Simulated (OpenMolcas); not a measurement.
Single-point calculation of CH2S

System: CH2S.
Method: TPSS/def2-TZVPP, RKS (OpenMolcas 26.06).

A bond length was changed on purpose from its optimised value.

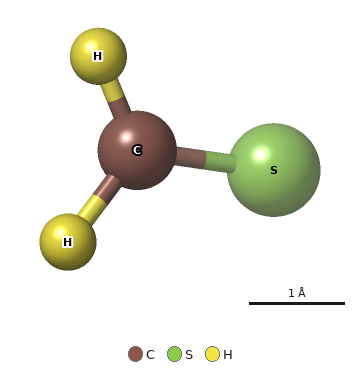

Figure 1. The input geometry (ball-and-stick view, seen at a tilt). Bond lengths as drawn: C–H 1.09 to 1.25 Å and C–S 1.60 Å.

Input file
```
&GATEWAY
 BasLib=$CurrDir
 Coord
 4
 bohr
 C     -0.14074302    -0.00322765     0.22452592
 S      2.51335842     0.92288933     1.33436207
 H     -1.79606752    -0.27487578     1.42123278
 H     -0.45395001    -0.46432461    -2.07869874
 Basis=def2-TZVPP
 Group=NoSym

&SEWARD
 GridInput
 Grid=UltraFine
 End of Grid

&SCF
 KSDFT=2
 1.0 MGGA_X_TPSS
 1.0 MGGA_C_TPSS
 Thresholds=1e-10 1e-07 1e-07 1e-05
 PrOrbitals=1 2
```

Hardware: 1 thread of Arm Neoverse V1, 24 GiB of memory available, shared host.

Launched with:
```bash
export MOLCAS_MEM=1860
pymolcas mol.inp > mol.log
```

The program's output
```
--- Start Module: gateway ---

                                              &GATEWAY

                       available to each process: 1.9 GB of memory, 1 thread

 Basis Set     1 Label: C.DEF2-TZVPP
 Basis set is read from library:.
 basistype.tbl is not found

 Basis Set     2 Label: S.DEF2-TZVPP
 Basis set is read from library:.
 basistype.tbl is not found

 Basis Set     3 Label: H.DEF2-TZVPP
 Basis set is read from library:.
 basistype.tbl is not found

++    Symmetry information:
      ---------------------

                    Character Table for C1

                             E
                    a        1  x, y, xy, Rz, z, xz, Ry, yz, Rx, I
--

++    Basis set information:
      ----------------------

      Basis set label: C.DEF2-TZVPP.........

      Electronic valence basis set:
      ------------------
      Associated Effective Charge   6.000000 au
      Associated Actual Charge      6.000000 au
      Nuclear Model: Point charge

      Shell  nPrim  nBasis  Cartesian Spherical Contaminant
         s      11       5        X
         p       6       3        X
         d       2       2                 X
         f       1       1                 X

      Basis set label: S.DEF2-TZVPP.........

      Electronic valence basis set:
      ------------------
      Associated Effective Charge  16.000000 au
      Associated Actual Charge     16.000000 au
      Nuclear Model: Point charge

      Shell  nPrim  nBasis  Cartesian Spherical Contaminant
         s      14       5        X
         p       9       5        X
         d       3       3                 X
         f       1       1                 X

      Basis set label: H.DEF2-TZVPP.........

      Electronic valence basis set:
      ------------------
      Associated Effective Charge   1.000000 au
      Associated Actual Charge      1.000000 au
      Nuclear Model: Point charge

      Shell  nPrim  nBasis  Cartesian Spherical Contaminant
         s       5       3        X
         p       2       2        X
         d       1       1                 X
--

++    Molecular structure info:
      -------------------------

                    ************************************************
                    **** Cartesian Coordinates / bohr, angstrom ****
                    ************************************************

     Center  Label                x              y              z                     x              y              z
        1      C1              -0.140743      -0.003228       0.224526             -0.074478      -0.001708       0.118814
        2      S2               2.513358       0.922889       1.334362              1.330012       0.488372       0.706114
        3      H3              -1.796068      -0.274876       1.421233             -0.950438      -0.145458       0.752084
        4      H4              -0.453950      -0.464325      -2.078699             -0.240220      -0.245710      -1.100000

                    ***************************************
                    *    InterNuclear Distances / bohr    *
                    ***************************************

               1 C1            2 S2            3 H3            4 H4
    1 C1       0.000000
    2 S2       3.022198        0.000000
    3 H3       2.060582        4.473627        0.000000
    4 H4       2.369716        4.730567        3.753224        0.000000

                    *******************************************
                    *    InterNuclear Distances / angstrom    *
                    *******************************************

               1 C1            2 S2            3 H3            4 H4
    1 C1       0.000000
    2 S2       1.599279        0.000000
    3 H3       1.090413        2.367342        0.000000
    4 H4       1.254000        2.503308        1.986121        0.000000

                    **************************************
                    *    Valence Bond Angles / degree    *
                    **************************************
                          Atom centers                 Phi
                      3 H3       1 C1       4 H4       115.64
--

            Nuclear Potential Energy             44.43391553 au

--- Stop Module: gateway /rc=_RC_ALL_IS_WELL_ ---

--- Start Module: seward ---

                                              &SEWARD

                       available to each process: 1.9 GB of memory, 1 thread

               SEWARD will generate:
                  Multipole Moment integrals up to order  2
                  Kinetic Energy integrals
                  Nuclear Attraction integrals (point charge)
                  One-Electron Hamiltonian integrals
                  Velocity integrals
                  Orbital angular momentum around (  1.6613   0.6246   0.9719 )
                  Velocity quadrupole around (  1.6613   0.6246   0.9719 )
                  Two-Electron Repulsion integrals

                   Integrals are discarded if absolute value <: 1.00E-14
                   Integral cutoff threshold is set to       <: 1.00E-16

            Nuclear Potential Energy             44.43391553 au

      Basis set specifications :
      Symmetry species         a
      Basis functions          101

--- Stop Module: seward /rc=_RC_ALL_IS_WELL_ ---
--- Module seward spent 3 seconds ---

--- Start Module: scf ---

                                                &SCF

                       available to each process: 1.9 GB of memory, 1 thread

 ###############################################################################
 ###     Minimized-density-differences option turned off!                    ###
 ###############################################################################
++    Input section:
      --------------

      Header of the integral files:

      Cartesian coordinates in angstrom:
      -----------------------------------------------------
      No.  Label        X            Y            Z
      -----------------------------------------------------
       1   C1        -0.07447800  -0.00170800   0.11881400
       2   S2         1.33001200   0.48837200   0.70611400
       3   H3        -0.95043800  -0.14545800   0.75208400
       4   H4        -0.24022000  -0.24571000  -1.10000000
      -----------------------------------------------------
      Nuclear repulsion energy =   44.43391553
--

++    Orbital specifications:
      -----------------------

      Symmetry species               1
                                     a
      Frozen orbitals                0
      Occupied orbitals             12
      Secondary orbitals            89
      Deleted orbitals               0
      Total number of orbitals     101
      Number of basis functions    101
--

      Molecular charge                           0.000

      Numerical integration parameters
      --------------------------------
      Radial quadrature type:                         MHL
      Size of radial grid:                            99
      Lebedev angular grid:                           41
      Angular grid pruned with the crowding factor:  1.00E+10
                                 and fading factor:  1.00E+01
      Screening threshold for integral computation:   1.00E-11
      Radial quadrature accuracy:                     1.00E-25
      Maximum batch size:                             128
      AO values are stored on disk
      The same grid will be used for all iterations.

      DFT functional specifications
      -----------------------------
      Using Libxc version: 6.2.2
      Please cite the following reference:
      S. Lehtola, C. Steigemann, M. J.T. Oliveira, and M. A.L. Marques.,  SoftwareX 7, 1–5 (2018) doi:10.1016/j.softx.2017.11.002

      * Tao, Perdew, Staroverov & Scuseria
        - J. Tao, J. P. Perdew, V. N. Staroverov, and G. E. Scuseria.,  Phys. Rev. Lett. 91, 146401 (2003) doi:10.1103/PhysRevLett.91.146401
      * Tao, Perdew, Staroverov & Scuseria
        - J. Tao, J. P. Perdew, V. N. Staroverov, and G. E. Scuseria.,  Phys. Rev. Lett. 91, 146401 (2003) doi:10.1103/PhysRevLett.91.146401

++    Optimization specifications:
      ----------------------------

      SCF Algorithm: Conventional
      D(i)-D(i-1) density differences are used
      Number of density matrices in core                 5
      Maximum number of NDDO SCF iterations            400
      Maximum number of HF SCF iterations              400
      Threshold for SCF energy change             1.00E-10
      Threshold for density matrix                1.00E-07
      Threshold for Fock matrix                   1.00E-07
      Threshold for linear dependence             1.00E-09
      Threshold at which DIIS is turned on        1.50E-01
      Maximum depth in the DIIS procedure                5
      Maximum depth in the BFGS Hessian update          30
      Threshold at which QNR/C2DIIS is turned on  7.50E-02
      Threshold for Norm(delta) (QNR/C2DIIS)      1.00E-05
      All orbitals punched on: SCFORB
--

      Input vectors read from INPORB
      Orbital file label: *Guess orbitals

++ Convergence information
                                   [...]      iterations: Energy and convergence statistics

Iter     Tot. [...]      One-elec.       Two-elec.     Energy      Max Dij or  Max Fij      DNorm      TNorm      AccCon     Time
         Energy          Energy          Energy        Change      Delta Norm                                                in Sec.
   1  -437.334579450  -719.350911331   237.582416354   0.00E+00    3.00E-01*   2.28E-01*    5.53E+00   1.62E+02   None         2.
   2  -437.312812014  -725.275731724   243.529004184   2.18E-02*   5.30E-01*   6.36E-02*    1.24E+00   1.65E+02   EDIIS        2.
   3  -437.426899132  -722.963691091   241.102876432  -1.14E-01*   4.86E-01*   6.00E-02*    8.16E-01   1.64E+02   EDIIS        2.
   4  -437.430886594  -719.986892610   238.122090490  -3.99E-03*   5.64E-02*   3.24E-02*    8.51E-01   1.63E+02   EDIIS        2.
   5  -437.505322812  -723.186704023   241.247465684  -7.44E-02*   1.06E-01*   1.91E-02*    3.14E-01   1.64E+02   c2DIIS       2.
   6  -437.495565274  -721.338746334   239.409265534   9.76E-03*   3.28E-03*   1.16E-02*    3.56E-01   1.63E+02   c2DIIS       2.
   7  -437.511068745  -722.279391904   240.334407633  -1.55E-02*   3.37E-03*   4.81E-04*    1.58E-02   1.64E+02   QNRc2DIIS    2.
   8  -437.511057800  -722.261149913   240.316176587   1.09E-05*   2.59E-03*   1.60E-03*    8.56E-03   1.64E+02   QNRc2DIIS    2.
   9  -437.511070607  -722.257797466   240.312811334  -1.28E-05*   4.12E-04*   1.79E-04*    5.78E-03   1.64E+02   QNRc2DIIS    2.
  10  -437.511070940  -722.267619300   240.322632833  -3.34E-07*   4.57E-05*   1.54E-05*    1.65E-03   1.64E+02   QNRc2DIIS    2.
  11  -437.511070945  -722.267248800   240.322262329  -4.07E-09*   4.75E-06    3.02E-06*    1.61E-04   1.64E+02   QNRc2DIIS    2.
  12  -437.511070945  -722.267209955   240.322223484  -3.52E-11    1.66E-06    9.55E-07*    1.62E-05   1.64E+02   QNRc2DIIS    2.
  13  -437.511070945  -722.267218032   240.322231561  -5.63E-12    1.45E-07    2.43E-07*    6.69E-06   1.64E+02   QNRc2DIIS    2.
  14  -437.511070945  -722.267220988   240.322234517  -1.08E-12    4.64E-08    7.74E-08     6.70E-07   1.64E+02   QNRc2DIIS    2.

       Convergence after  14 Iterations
--

 *****************************************************************************************************************************
 *                                             SCF/KS-DFT Program, Final results                                             *
 *                                                       Final Results                                                       *
 *****************************************************************************************************************************

::    Total KS-DFT energy                            -437.5110709446
      One-electron energy                            -722.2672209878
      Two-electron energy                             240.3222345170
      Nuclear repulsion energy                         44.4339155262
      Kinetic energy (interpolated)                   436.4308216365
      Virial theorem                                    1.0024751902
      Total spin, S(S+1)                                0.0000000000
      Total spin, S                                     0.0000000000
      Max non-diagonal density matrix element           0.0000000392
      Max non-diagonal Fock matrix element              0.0000000316

      All orbitals with orbital energies smaller than  E(LUMO)+0.5 are printed

++    Molecular orbitals:
      -------------------

      Title: RKS-DFT orbitals

      Molecular orbitals for symmetry species 1: a

      Basis set list:
        1 C1     1s                 22 C1     3d1+               43 S2     2py                64 S2     3d2+               85 H3     3d0
        2 C1     1s                 23 C1     3d2+               44 S2     2py                65 S2     3d2+               86 H3     3d1+
        3 C1     1s                 24 C1     3d2+               45 S2     2py                66 S2     3d2+               87 H3     3d2+
        4 C1     1s                 25 C1     4f3-               46 S2     2py                67 S2     4f3-               88 H4     1s
        5 C1     1s                 26 C1     4f2-               47 S2     2pz                68 S2     4f2-               89 H4     1s
        6 C1     2px                27 C1     4f1-               48 S2     2pz                69 S2     4f1-               90 H4     1s
        7 C1     2px                28 C1     4f0                49 S2     2pz                70 S2     4f0                91 H4     2px
        8 C1     2px                29 C1     4f1+               50 S2     2pz                71 S2     4f1+               92 H4     2px
        9 C1     2py                30 C1     4f2+               51 S2     2pz                72 S2     4f2+               93 H4     2py
       10 C1     2py                31 C1     4f3+               52 S2     3d2-               73 S2     4f3+               94 H4     2py
       11 C1     2py                32 S2     1s                 53 S2     3d2-               74 H3     1s                 95 H4     2pz
       12 C1     2pz                33 S2     1s                 54 S2     3d2-               75 H3     1s                 96 H4     2pz
       13 C1     2pz                34 S2     1s                 55 S2     3d1-               76 H3     1s                 97 H4     3d2-
       14 C1     2pz                35 S2     1s                 56 S2     3d1-               77 H3     2px                98 H4     3d1-
       15 C1     3d2-               36 S2     1s                 57 S2     3d1-               78 H3     2px                99 H4     3d0
       16 C1     3d2-               37 S2     2px                58 S2     3d0                79 H3     2py               100 H4     3d1+
       17 C1     3d1-               38 S2     2px                59 S2     3d0                80 H3     2py               101 H4     3d2+
       18 C1     3d1-               39 S2     2px                60 S2     3d0                81 H3     2pz
       19 C1     3d0                40 S2     2px                61 S2     3d1+               82 H3     2pz
       20 C1     3d0                41 S2     2px                62 S2     3d1+               83 H3     3d2-
       21 C1     3d1+               42 S2     2py                63 S2     3d1+               84 H3     3d1-

  Index Energy  Occupation Coefficients ...

    1  -88.3558    2.0000         32 S2     1s     ( 0.999),

    2  -10.0718    2.0000          1 C1     1s     (-0.468),     2 C1     1s     (-0.609),

    3   -7.7371    2.0000         34 S2     1s     ( 0.805),

    4   -5.7176    2.0000         42 S2     2py    ( 0.678),

    5   -5.7152    2.0000         37 S2     2px    ( 0.621),

    6   -5.7063    2.0000         47 S2     2pz    ( 0.650),

    7   -0.7433    2.0000          3 C1     1s     ( 0.257),     4 C1     1s     ( 0.235),    34 S2     1s     (-0.327),    35 S2     1s     ( 0.455),
                                  36 S2     1s     ( 0.257),

    8   -0.5473    2.0000          4 C1     1s     ( 0.245),    34 S2     1s     ( 0.305),    35 S2     1s     (-0.446),    36 S2     1s     (-0.297),

    9   -0.4109    2.0000          6 C1     2px    (-0.148),    12 C1     2pz    ( 0.282),    13 C1     2pz    ( 0.225),    50 S2     2pz    ( 0.154),
                                  75 H3     1s     ( 0.168),    89 H4     1s     (-0.200),

   10   -0.3616    2.0000          6 C1     2px    (-0.232),    35 S2     1s     ( 0.232),    36 S2     1s     ( 0.224),    40 S2     2px    ( 0.350),

   11   -0.2998    2.0000          9 C1     2py    ( 0.256),    10 C1     2py    ( 0.228),    45 S2     2py    ( 0.380),    46 S2     2py    ( 0.195),

   12   -0.2057    2.0000         50 S2     2pz    ( 0.460),    51 S2     2pz    ( 0.351),

   13   -0.1245    0.0000          9 C1     2py    (-0.329),    10 C1     2py    (-0.305),    11 C1     2py    (-0.344),    45 S2     2py    ( 0.349),
                                  46 S2     2py    ( 0.404),

   14    0.0165    0.0000          4 C1     1s     (-0.890),     5 C1     1s     (-1.552),    76 H3     1s     ( 0.872),    90 H4     1s     ( 1.596),

   15    0.0688    0.0000         14 C1     2pz    (-1.351),    76 H3     1s     ( 2.274),    90 H4     1s     (-1.411),

   16    0.0895    0.0000          8 C1     2px    ( 1.723),    36 S2     1s     (-2.500),    41 S2     2px    ( 1.361),    76 H3     1s     ( 1.522),

   17    0.1281    0.0000          5 C1     1s     (-3.437),    36 S2     1s     ( 2.102),

   18    0.1894    0.0000          5 C1     1s     (-3.686),

   19    0.1999    0.0000         10 C1     2py    (-0.597),    11 C1     2py    ( 1.179),

   20    0.2390    0.0000         14 C1     2pz    (-1.265),    89 H4     1s     (-0.749),

   21    0.2852    0.0000          4 C1     1s     (-2.045),    36 S2     1s     ( 1.608),    41 S2     2px    (-1.625),

   22    0.2918    0.0000         14 C1     2pz    ( 0.823),    50 S2     2pz    (-0.950),    51 S2     2pz    ( 1.039),    76 H3     1s     (-1.192),
                                  90 H4     1s     ( 0.893),

   23    0.2996    0.0000         11 C1     2py    (-0.953),    45 S2     2py    (-0.902),    46 S2     2py    ( 1.458),

   24    0.3031    0.0000         57 S2     3d1-   (-0.661),

   25    0.3302    0.0000         14 C1     2pz    ( 1.145),    90 H4     1s     ( 1.521),

   26    0.3572    0.0000          5 C1     1s     (-3.687),    14 C1     2pz    ( 2.617),    90 H4     1s     ( 3.693),

   27    0.3754    0.0000         45 S2     2py    ( 0.508),    46 S2     2py    (-0.746),    54 S2     3d2-   ( 0.548),    66 S2     3d2+   (-0.384),

--

++    Molecular charges:
      ------------------

      Mulliken charges per centre and basis function type
      ---------------------------------------------------

                C1      S2      H3      H4
      1s       3.2412  5.8459  0.8522  0.8869
      2px      0.9157  3.2711  0.0161  0.0067
      2pz      0.9998  3.7688  0.0161  0.0173
      2py      0.8174  3.1273  0.0088  0.0062
      3d2+     0.0141  0.0282  0.0002  0.0000
      3d1+     0.0282  0.0284  0.0002  0.0004
      3d0      0.0200  0.0134  0.0005  0.0005
      3d1-     0.0065  0.0068  0.0001  0.0003
      3d2-     0.0111  0.0277  0.0004  0.0000
      4f3+     0.0010  0.0019  0.0000  0.0000
      4f2+     0.0008  0.0019  0.0000  0.0000
      4f1+     0.0011  0.0021  0.0000  0.0000
      4f0      0.0006  0.0013  0.0000  0.0000
      4f1-     0.0002  0.0004  0.0000  0.0000
      4f2-     0.0005  0.0016  0.0000  0.0000
      4f3-     0.0006  0.0018  0.0000  0.0000
      Total    6.0587 16.1283  0.8945  0.9184

      N-E     -0.0587 -0.1283  0.1055  0.0816

      Total electronic charge=   24.000000

      Total            charge=   -0.000000
--

++    Molecular properties:
      ---------------------

      Charge (e):
                      =   -0.0000
      Dipole Moment (debye):
      Origin of the operator (angstrom)=    0.8791    0.3305    0.5143
                   X= -1.4035E+00               Y= -4.7425E-01               Z= -4.9142E-01           Total=  1.5608E+00
      Quadrupole Moment (debye*angstrom):
      Origin of the operator (angstrom)=    0.8791    0.3305    0.5143
                  XX= -1.7816E+01              XY=  6.5906E-01              XZ=  8.6220E-01              YY= -1.9445E+01
                  YZ=  2.0746E-01              ZZ= -1.9880E+01
      In traceless form (debye*angstrom)
                  XX=  1.8457E+00              XY=  9.8859E-01              XZ=  1.2933E+00              YY= -5.9662E-01
                  YZ=  3.1119E-01              ZZ= -1.2490E+00
--

--- Stop Module: scf /rc=_RC_ALL_IS_WELL_ ---
--- Module scf spent 28 seconds ---

.##################.
.# Happy landing! #.
.##################.

    Timing: Wall=32.32 User=28.08 System=4.23
```

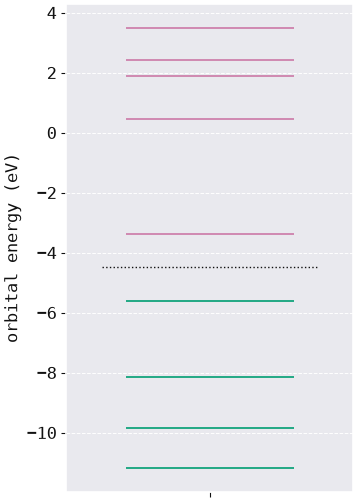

Figure 2. Orbital energies near the frontier; the dotted line parts filled from empty levels, and levels within 0.02 eV of each other stand side by side. Highest filled −5.60 eV, lowest empty −3.39 eV, 2.21 eV apart.

Results in brief

- outcome: converged
- total energy: −437.511071 hartree
- basis functions: 101
- HOMO: −5.60 eV
- LUMO: −3.39 eV
- dipole moment: 1.56 debye
- wall time: 33 s
- peak memory: 0.57 GiB
